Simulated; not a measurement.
La₂Tl₃Pb₃ (8 atoms in the cell), run with an electronic-structure code.

```
crystal:
  lattice:
    - [4.8159101282, 0.0, 0.0]
    - [0.0, 4.7929390883, 0.0]
    - [0.0, 0.0, 9.7770261477]
  atoms:
    - { symbol: La, position: [0.0, 0.0, 0.754057599] }
    - { symbol: La, position: [0.0, 0.0, 0.245942401] }
    - { symbol: Pb, position: [0.5, 0.5, 0.7499074095] }
    - { symbol: Pb, position: [0.5, 0.5, 0.2500925905] }
    - { symbol: Pb, position: [0.0, 0.5, 0.0] }
    - { symbol: Tl, position: [0.0, 0.5, 0.5] }
    - { symbol: Tl, position: [0.5, 0.0, 0.0] }
    - { symbol: Tl, position: [0.5, 0.0, 0.5] }
basis:
  ecutwfc: 420
kpoints:
  mp_grid: { grid: [6, 6, 4] }
hamiltonian:
  xc: pbesol
  hubbard: { sites: [{ species: La, l: f, u_eff: 20.0 }] }
scf:
  occupations: { method: gaussian, width: 0.05 }
  max_iter: 75
output:
  forces: true
  eigenvalues: true
  stress: true
```

Launched with:
```bash
dft run input.yaml --threads 8 --pin off --max-ram 14336MiB --backend cpu --events-out ev --progress --plain --runs-dir out
```

Q: How does the iteration go?

A: It converged, after 9 iterations. The residual falls at every step. From the first spectrum the program read the system as a metal and chose the Kerker preconditioner. The input holds a fault (an enormous or negative U). The SCF closed all the same, which doesn't make the results meaningful for the real system.

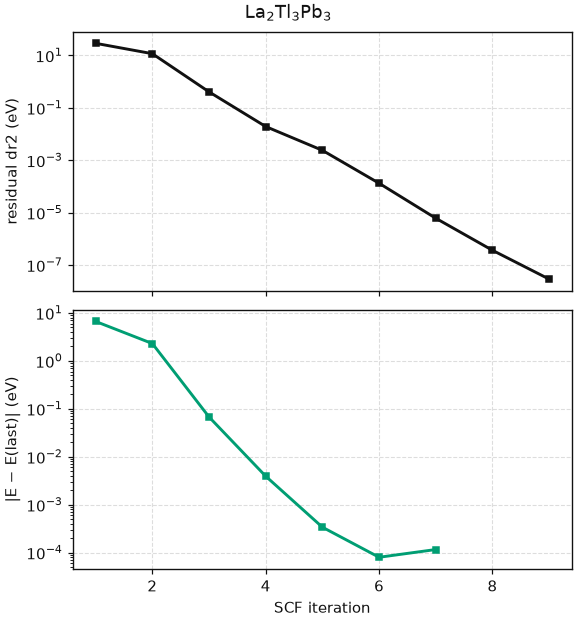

SCF iterations of a calculation: density residual dr2, distance of the Harris–Foulkes energy from its last value. Energy differences below 3 × 10⁻⁶ eV aren't drawn.

Timing: the run behind this (8 atoms in its input) took 9.3 s on 8 threads of Arm Neoverse V1, with a peak memory of 1.8 GiB. The host was shared with other jobs. The program was a development build.
